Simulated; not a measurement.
Geometry relaxation of Li$_{2}$H$_{4}$O$_{3}$ (part 1 of 3)

Li$_{2}$H$_{4}$O$_{3}$ (C2, 9 atoms in the cell), computed with DFT PBE+D3(BJ), scalar-relativistic, plane waves, PAW, no spin polarisation.

The structure derives from an entry of the Crystallography Open Database. It belongs to a series of runs on one base structure; here: 1 of 2 H2O taken out, relaxed. Figures and captions count atoms from 1; the log counts them from 0 in places.

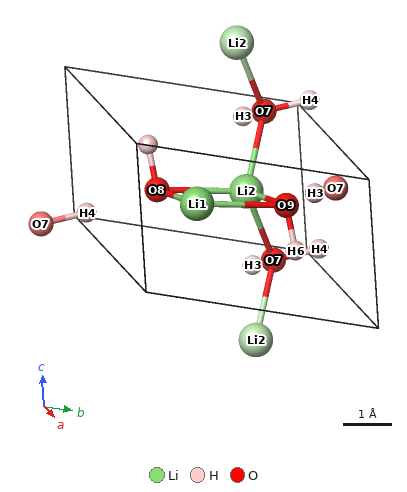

The starting structure (ball-and-stick view of the cell of the calculation, seen slightly off an axis; neighbours outside the cell are drawn fainter; atoms are numbered from 1 in the order of the input).

**Input file**
```yaml
crystal:
  lattice:
    - [3.6776285248, -4.1239042853, 0.0035238033]
    - [3.6776285248, 4.1239042853, 0.0035238033]
    - [-1.101642885, 0.0, 2.9634194788]
  atoms:
    - { symbol: Li, position: [0.6535677988, 0.3464322012, 0.5] }
    - { symbol: Li, position: [0.3464322012, 0.6535677988, 0.5] }
    - { symbol: H, position: [0.0173070988, 0.755083968, 0.858916032] }
    - { symbol: H, position: [0.244916032, 0.9826929012, 0.141083968] }
    - { symbol: H, position: [0.2632084913, 0.2632084913, 0.6765323493] }
    - { symbol: H, position: [0.7367915087, 0.7367915087, 0.3234676507] }
    - { symbol: O, position: [0.207261873, 0.792738127, 0.0] }
    - { symbol: O, position: [0.2839974066, 0.2839974066, 0.3884504783] }
    - { symbol: O, position: [0.7160025934, 0.7160025934, 0.6115495217] }
basis:
  ecutwfc: 420
kpoints:
  mp_grid: { grid: [4, 4, 6] }
hamiltonian:
  xc: pbe
  dispersion: d3bj
scf:
  occupations: { method: gaussian, width: 0.02 }
output:
  forces: true
  stress: true
  eigenvalues: true
relax:
  adjacent_minimum: "off"
  f_tol: 0.04
  max_steps: 70
  cell: { stress_tol: 0.2 }
```

Launch command:
```bash
dft run input.yaml --threads 2 --pin off --max-ram 5120MiB --backend cpu --events-out ev --progress --plain --runs-dir out
```

**Output**
```
Engine: dft, x86_64-unknown-linux-gnu
Pseudopotentials: kind: paw
Pseudopotential: Li, paw, valence charge 3, recommended cutoff 420 eV (normal), Li.paw
Pseudopotential: H, paw, valence charge 1, recommended cutoff 420 eV (normal), H.paw
Pseudopotential: O, paw, valence charge 6, recommended cutoff 420 eV (normal), O.paw
Functional definition: PBE
  parameter kappa = 0.804
  parameter beta = 0.06672455060314922
  exchange = pbe_x(kappa = kappa, mu = beta*pi^2/3)
  correlation = pbe_c(beta = beta)
Crystal: 9 atoms, lattice volume = 89.920 Å³
Basis set: ecut = 420 eV, 1773 PW (Γ), exchange–correlation on 80×80×48 points (8 copies of the dense FFT grid, shifted against one another)
Bands: 23, of which v1, the nominal top of the filled ones, is band 14 counted from 1 (13 counted from 0)
Symmetry: 2 space group operations
Space group: C2 (ITA 5), of the structure as read, at distance tolerance 4.5e-5 Å
k-points: 34 of 96 (time reversal used)
Non-local potential: Li, projectors of the file, l = 0: 3, l = 1: 2, l = 2: 1
Non-local potential: H, projectors of the file, l = 0: 2, l = 1: 1
Non-local potential: O, projectors of the file, l = 0: 2, l = 1: 2, l = 2: 1
PAW form: soft (Blöchl's): semilocal exchange-correlation on the pseudo side does not see the compensation charge
PAW one-centre angular grid: Li, 110 points (default); XC on 64 Gauss nodes
PAW one-centre angular grid: H, 110 points (default); XC on 64 Gauss nodes
PAW one-centre angular grid: O, 110 points (default); XC on 64 Gauss nodes
Initial density: superposition of atomic densities (neutral atoms: chi_scale 0, normalization atom), corrected by the library's trained network
Initial wavefunctions: pseudopotential atomic-orbital guess
Functional: x = pbe(κ = 0.804, μ = 0.2195149727645171), c = pbe(β = 0.06672455060314922)
SCF iter   1: F=—  HF=-2179.835221 eV  |F-HF|=—  |Δ(HF+E_count)|=         —  Δρ=2.95e-3  dr2=1.30e-2  ethr=1.77e-3  ⟨swp⟩=6.3  Hψ=4008  notcnv=0
preconditioner: auto → none  [insulator: Δε(μ)=3.476 eV  Ē_g=16.112 eV  σ=0.020 eV  W_gap=1.00  n_scr=14 (ndim 8)  ℏωp=19.2 eV  f_vac=0.198  D(μ)=0.00/eV (n_scr^D=0)  ε∞_Penn≈2.4]
SCF iter   2: F=—  HF=-2179.831456 eV  |F-HF|=—  |Δ(HF+E_count)|=   3.76e-3  Δρ=2.04e-3  dr2=2.64e-3  ethr=4.66e-5  ⟨swp⟩=2.6  Hψ=1582  notcnv=0  defer=113
SCF iter   3: F=—  HF=-2179.830884 eV  |F-HF|=—  |Δ(HF+E_count)|=   5.72e-4  Δρ=6.83e-4  dr2=5.97e-4  ethr=9.43e-6  ⟨swp⟩=2.0  Hψ=1200  notcnv=0  defer=113
SCF iter   4: F=—  HF=-2179.830793 eV  |F-HF|=—  |Δ(HF+E_count)|=   9.14e-5  Δρ=3.39e-4  dr2=9.13e-5  ethr=2.13e-6  ⟨swp⟩=2.0  Hψ=1119  notcnv=0  defer=113
SCF iter   5: F=—  HF=-2179.830625 eV  |F-HF|=—  |Δ(HF+E_count)|=   1.68e-4  Δρ=8.44e-5  dr2=3.99e-6  ethr=3.26e-7  ⟨swp⟩=2.0  Hψ=1108  notcnv=0  defer=113
SCF iter   6: F=—  HF=-2179.830634 eV  |F-HF|=—  |Δ(HF+E_count)|=   9.44e-6  Δρ=2.52e-5  dr2=3.46e-7  ethr=1.42e-8  ⟨swp⟩=2.0  Hψ=1046  notcnv=0  defer=113
SCF iter   7: F=-2179.830635 eV  HF=-2179.830635 eV  |F-HF|=2.38e-8  |Δ(HF+E_count)|=   8.48e-7  Δρ=4.91e-6  dr2=1.23e-8  ethr=3.57e-10  ⟨swp⟩=9.6  Hψ=3962  notcnv=0
SCF 1 converged in 7 iterations: F = -2179.830635 eV  dr2 = 1.23e-8
  greatest PAW one-centre occupation: 1.000 electrons in one spin orbital (limit 2), on the Li atom at site 1 (counted from 0), in its partial waves of l = 0
relax step   1: F+E_penalty+E_count = -2179.83063509 eV  Δ(F+E_penalty+E_count) = +0.000e0 eV  max|allowed force component| = 6.495e-1 eV/Å  Δτ_max = 0.0000 Å  P = -2.005 GPa  Ω = 89.920 Å³  (7 SCF iters, dr2 threshold 1.00e-7 eV, accepted)
Crystal: 9 atoms, lattice volume = 88.014 Å³
Basis set: ecut = 420 eV, 1717 PW (Γ), exchange–correlation on 80×80×48 points (8 copies of the dense FFT grid, shifted against one another)
Initial density: handed on by an earlier stage of this run
Initial wavefunctions: those handed on with the density
iter 1 solved again at ethr=1.99e-4 eV; its pass at ethr=3.10e-3 eV (dr2=5.57e-2 eV) is discarded
SCF iter   1: F=—  HF=-2179.965674 eV  |F-HF|=—  |Δ(HF+E_count)|=         —  Δρ=1.18e-2  dr2=5.68e-2  ethr=1.99e-4  ⟨swp⟩=2.2  Hψ=4469  notcnv=0
preconditioner: auto → none  [insulator: Δε(μ)=3.433 eV  Ē_g=16.118 eV  σ=0.020 eV  W_gap=1.00  n_scr=14 (ndim 8)  ℏωp=19.4 eV  f_vac=0.190  D(μ)=0.00/eV (n_scr^D=0)  ε∞_Penn≈2.4]
SCF iter   2: F=—  HF=-2179.962776 eV  |F-HF|=—  |Δ(HF+E_count)|=   2.90e-3  Δρ=5.77e-3  dr2=9.86e-3  ethr=1.99e-4  ⟨swp⟩=2.3  Hψ=1269  notcnv=0
SCF iter   3: F=—  HF=-2179.966073 eV  |F-HF|=—  |Δ(HF+E_count)|=   3.30e-3  Δρ=2.77e-3  dr2=4.92e-3  ethr=3.52e-5  ⟨swp⟩=2.1  Hψ=1438  notcnv=0
SCF iter   4: F=—  HF=-2179.965018 eV  |F-HF|=—  |Δ(HF+E_count)|=   1.05e-3  Δρ=6.64e-4  dr2=1.93e-4  ethr=1.76e-5  ⟨swp⟩=2.1  Hψ=1448  notcnv=0  defer=58
SCF iter   5: F=—  HF=-2179.965032 eV  |F-HF|=—  |Δ(HF+E_count)|=   1.37e-5  Δρ=1.84e-4  dr2=1.58e-5  ethr=6.88e-7  ⟨swp⟩=2.1  Hψ=1152  notcnv=0  defer=58
SCF iter   6: F=—  HF=-2179.965032 eV  |F-HF|=—  |Δ(HF+E_count)|=   2.23e-8  Δρ=5.70e-5  dr2=1.04e-6  ethr=5.66e-8  ⟨swp⟩=2.0  Hψ=984  notcnv=0  defer=58
SCF iter   7: F=-2179.965032 eV  HF=-2179.965032 eV  |F-HF|=6.72e-8  |Δ(HF+E_count)|=   6.25e-7  Δρ=1.46e-5  dr2=6.74e-8  ethr=3.21e-9  ⟨swp⟩=7.3  Hψ=3691  notcnv=0
SCF 2 converged in 7 iterations: F = -2179.965032 eV  dr2 = 6.74e-8
relax step   2: F+E_penalty+E_count = -2179.96503246 eV  Δ(F+E_penalty+E_count) = -1.344e-1 eV  max|allowed force component| = 6.253e-1 eV/Å  Δτ_max = 0.0979 Å  P = -1.916 GPa  Ω = 88.014 Å³  energy of the carried Pulay correction = +6.832e-3 eV  (7 SCF iters, dr2 threshold 9.00e-7 eV, accepted)
Crystal: 9 atoms, lattice volume = 85.619 Å³
Basis set: ecut = 420 eV, 1665 PW (Γ), exchange–correlation on 80×80×48 points (8 copies of the dense FFT grid, shifted against one another)
iter 1 solved again at ethr=3.54e-4 eV; its pass at ethr=3.10e-3 eV (dr2=9.92e-2 eV) is discarded
SCF iter   1: F=—  HF=-2180.075846 eV  |F-HF|=—  |Δ(HF+E_count)|=         —  Δρ=1.57e-2  dr2=9.98e-2  ethr=3.54e-4  ⟨swp⟩=2.0  Hψ=4401  notcnv=0
preconditioner: auto → none  [insulator: Δε(μ)=3.783 eV  Ē_g=16.440 eV  σ=0.020 eV  W_gap=1.00  n_scr=14 (ndim 8)  ℏωp=19.7 eV  f_vac=0.193  D(μ)=0.00/eV (n_scr^D=0)  ε∞_Penn≈2.4]
SCF iter   2: F=—  HF=-2180.056491 eV  |F-HF|=—  |Δ(HF+E_count)|=   1.94e-2  Δρ=7.47e-3  dr2=1.63e-2  ethr=3.54e-4  ⟨swp⟩=2.3  Hψ=1337  notcnv=0
SCF iter   3: F=—  HF=-2180.057089 eV  |F-HF|=—  |Δ(HF+E_count)|=   5.98e-4  Δρ=3.81e-3  dr2=5.51e-3  ethr=5.80e-5  ⟨swp⟩=2.0  Hψ=1381  notcnv=0
SCF iter   4: F=—  HF=-2180.056669 eV  |F-HF|=—  |Δ(HF+E_count)|=   4.20e-4  Δρ=9.96e-4  dr2=2.55e-4  ethr=1.97e-5  ⟨swp⟩=2.1  Hψ=1436  notcnv=0  defer=121
SCF iter   5: F=—  HF=-2180.056728 eV  |F-HF|=—  |Δ(HF+E_count)|=   5.93e-5  Δρ=3.30e-4  dr2=5.36e-5  ethr=9.12e-7  ⟨swp⟩=2.0  Hψ=1066  notcnv=0  defer=121
SCF iter   6: F=—  HF=-2180.056723 eV  |F-HF|=—  |Δ(HF+E_count)|=   5.10e-6  Δρ=8.16e-5  dr2=2.05e-6  ethr=1.92e-7  ⟨swp⟩=2.0  Hψ=1068  notcnv=0  defer=121
SCF iter   7: F=-2180.056724 eV  HF=-2180.056724 eV  |F-HF|=6.40e-8  |Δ(HF+E_count)|=   1.14e-6  Δρ=1.74e-5  dr2=9.76e-8  ethr=3.21e-9  ⟨swp⟩=8.3  Hψ=3914  notcnv=0
SCF 3 converged in 7 iterations: F = -2180.056724 eV  dr2 = 9.76e-8
  greatest PAW one-centre occupation: 1.000 electrons in one spin orbital (limit 2), on the Li atom at site 0 (counted from 0), in its partial waves of l = 0
relax step   3: F+E_penalty+E_count = -2180.05672427 eV  Δ(F+E_penalty+E_count) = -9.169e-2 eV  max|allowed force component| = 2.369e-1 eV/Å  Δτ_max = 0.0944 Å  P = +0.270 GPa  Ω = 85.619 Å³  energy of the carried Pulay correction = +1.563e-2 eV  (7 SCF iters, dr2 threshold 9.00e-7 eV, accepted)
Crystal: 9 atoms, lattice volume = 86.062 Å³
Basis set: ecut = 420 eV, 1695 PW (Γ), exchange–correlation on 80×80×48 points (8 copies of the dense FFT grid, shifted against one another)
iter 1 solved again at ethr=3.18e-4 eV; its pass at ethr=3.10e-3 eV (dr2=8.90e-2 eV) is discarded
SCF iter   1: F=—  HF=-2180.061346 eV  |F-HF|=—  |Δ(HF+E_count)|=         —  Δρ=1.85e-2  dr2=8.78e-2  ethr=3.18e-4  ⟨swp⟩=2.2  Hψ=4479  notcnv=0
preconditioner: auto → none  [insulator: Δε(μ)=3.819 eV  Ē_g=16.443 eV  σ=0.020 eV  W_gap=1.00  n_scr=16 (ndim 8)  ℏωp=19.6 eV  f_vac=0.192  D(μ)=0.00/eV (n_scr^D=0)  ε∞_Penn≈2.4]
SCF iter   2: F=—  HF=-2180.050033 eV  |F-HF|=—  |Δ(HF+E_count)|=   1.13e-2  Δρ=8.10e-3  dr2=1.42e-2  ethr=3.14e-4  ⟨swp⟩=2.2  Hψ=1246  notcnv=0
SCF iter   3: F=—  HF=-2180.053670 eV  |F-HF|=—  |Δ(HF+E_count)|=   3.64e-3  Δρ=3.76e-3  dr2=7.92e-3  ethr=5.08e-5  ⟨swp⟩=2.0  Hψ=1399  notcnv=0
SCF iter   4: F=—  HF=-2180.051960 eV  |F-HF|=—  |Δ(HF+E_count)|=   1.71e-3  Δρ=9.66e-4  dr2=2.40e-4  ethr=2.83e-5  ⟨swp⟩=2.5  Hψ=1521  notcnv=0  defer=116
SCF iter   5: F=—  HF=-2180.052053 eV  |F-HF|=—  |Δ(HF+E_count)|=   9.30e-5  Δρ=1.39e-4  dr2=7.31e-6  ethr=8.57e-7  ⟨swp⟩=2.4  Hψ=1042  notcnv=0  defer=116
SCF iter   6: F=—  HF=-2180.052057 eV  |F-HF|=—  |Δ(HF+E_count)|=   3.24e-6  Δρ=5.83e-5  dr2=1.75e-6  ethr=3.21e-9  ⟨swp⟩=9.0  Hψ=4458  notcnv=0
SCF iter   7: F=-2180.052056 eV  HF=-2180.052056 eV  |F-HF|=1.65e-8  |Δ(HF+E_count)|=   1.68e-7  Δρ=6.76e-6  dr2=3.59e-8  ethr=3.21e-9  ⟨swp⟩=6.0  Hψ=3279  notcnv=0
SCF 4 converged in 7 iterations: F = -2180.052056 eV  dr2 = 3.59e-8
relax step   4: F+E_penalty+E_count = -2180.05205641 eV  Δ(F+E_penalty+E_count) = +4.668e-3 eV  max|allowed force component| = 4.987e-1 eV/Å  Δτ_max = 0.0931 Å  P = +0.538 GPa  Ω = 86.062 Å³  energy of the carried Pulay correction = +1.398e-2 eV  (7 SCF iters, dr2 threshold 9.00e-7 eV, rejected (line search))
Crystal: 9 atoms, lattice volume = 85.940 Å³
iter 1 solved again at ethr=1.30e-4 eV; its pass at ethr=3.10e-3 eV (dr2=3.65e-2 eV) is discarded
SCF iter   1: F=—  HF=-2180.075695 eV  |F-HF|=—  |Δ(HF+E_count)|=         —  Δρ=1.18e-2  dr2=3.60e-2  ethr=1.30e-4  ⟨swp⟩=2.1  Hψ=4499  notcnv=0
preconditioner: auto → none  [insulator: Δε(μ)=3.624 eV  Ē_g=16.371 eV  σ=0.020 eV  W_gap=1.00  n_scr=16 (ndim 8)  ℏωp=19.6 eV  f_vac=0.200  D(μ)=0.00/eV (n_scr^D=0)  ε∞_Penn≈2.4]
SCF iter   2: F=—  HF=-2180.072737 eV  |F-HF|=—  |Δ(HF+E_count)|=   2.96e-3  Δρ=5.42e-3  dr2=6.81e-3  ethr=1.28e-4  ⟨swp⟩=2.5  Hψ=1358  notcnv=0
SCF iter   3: F=—  HF=-2180.074702 eV  |F-HF|=—  |Δ(HF+E_count)|=   1.96e-3  Δρ=2.82e-3  dr2=3.94e-3  ethr=2.43e-5  ⟨swp⟩=2.0  Hψ=1410  notcnv=0
SCF iter   4: F=—  HF=-2180.074017 eV  |F-HF|=—  |Δ(HF+E_count)|=   6.85e-4  Δρ=6.82e-4  dr2=1.01e-4  ethr=1.41e-5  ⟨swp⟩=2.8  Hψ=1532  notcnv=0  defer=118
SCF iter   5: F=—  HF=-2180.074077 eV  |F-HF|=—  |Δ(HF+E_count)|=   6.01e-5  Δρ=6.94e-5  dr2=1.98e-6  ethr=3.61e-7  ⟨swp⟩=2.5  Hψ=1000  notcnv=0  defer=118
SCF iter   6: F=—  HF=-2180.074063 eV  |F-HF|=—  |Δ(HF+E_count)|=   1.40e-5  Δρ=1.79e-5  dr2=1.41e-7  ethr=7.06e-9  ⟨swp⟩=2.0  Hψ=1139  notcnv=0  defer=118
SCF iter   7: F=—  HF=-2180.074063 eV  |F-HF|=—  |Δ(HF+E_count)|=   5.48e-8  Δρ=8.50e-6  dr2=4.32e-8  ethr=5.05e-10  ⟨swp⟩=2.0  Hψ=1071  notcnv=0  defer=118
SCF iter   8: F=-2180.074063 eV  HF=-2180.074063 eV  |F-HF|=2.26e-10  |Δ(HF+E_count)|=   1.09e-8  Δρ=1.63e-6  dr2=1.23e-9  ethr=5.14e-12  ⟨swp⟩=7.7  Hψ=4148  notcnv=0
SCF 5 converged in 8 iterations: F = -2180.074063 eV  dr2 = 1.23e-9
relax step   5: F+E_penalty+E_count = -2180.07406335 eV  Δ(F+E_penalty+E_count) = -1.734e-2 eV  max|allowed force component| = 6.252e-2 eV/Å  Δτ_max = 0.0453 Å  P = +0.140 GPa  Ω = 85.940 Å³  energy of the carried Pulay correction = +1.443e-2 eV  (8 SCF iters, accepted)
Crystal: 9 atoms, lattice volume = 85.374 Å³
Basis set: ecut = 420 eV, 1657 PW (Γ), exchange–correlation on 80×80×48 points (8 copies of the dense FFT grid, shifted against one another)
iter 1 solved again at ethr=3.31e-4 eV; its pass at ethr=3.10e-3 eV (dr2=9.26e-2 eV) is discarded
```

Cost: the PBE+D3(BJ) cell relaxation behind this (9 atoms in its input) took 29 s (wall time) on 2 threads of AMD EPYC 7B13 (Zen 3), with a peak memory of 0.4 GiB. The host was shared with other jobs. The program was a development build.
